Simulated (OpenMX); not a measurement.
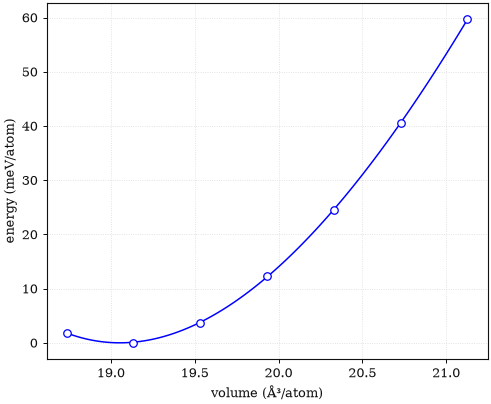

How it was computed, with OpenMX 3.8.5: DFT in numerical atomic orbitals with pseudopotentials, collinear spins; energies at scaled volumes of the given cell, shape and fractions fixed, counted from the fit's minimum, third-order Birch-Murnaghan fit. Level: LDA, collinear spin.

| setting | value |
| --- | --- |
| k mesh | 9×9×5 |
| occupations | Fermi–Dirac |
| smearing width | 0.05 eV |
| potentials | OpenMX 2013 LDA set |
| program settings | basis standard, basis files Se Se7.0-s3p2d2, basis files V V6.0-s3p2d2, grid cutoff 5442.28 eV, grid points 35-35-75 |

Cell as given: a = 3.355 Å, b = 3.355 Å, c = 6.134 Å, α = 90.00°, β = 90.00°, γ = 120.00°; 3 atoms.

Figure. Energy against volume for VSe₂, space group P-3m1 (No. 164).

A third-order Birch–Murnaghan fit gives V0 = 19.05 Å³/atom, B0 = 106 GPa and B′ = 5.5. The energy is 1.85 meV/atom at volume 18.74 Å³/atom and 59.72 meV/atom at 21.13 Å³/atom; the lowest computed point is at volume 19.13 Å³/atom (0.05 meV/atom), in a single well.

Limits of the calculation: shape and atomic fractions are frozen while scaling, which makes layered, chain and framework solids too stiff.

Run times: 7 of the runs behind this (LDA single point; inputs of 3 atoms) needed 4.4 to 5.8 min of wall time each (median 5.1 min), on one thread of Intel Xeon Platinum 8488C (Sapphire Rapids). Launch command: `openmx VSe2.dat -nt 1 > VSe2.std`. The hosts were shared, so the times are rough.
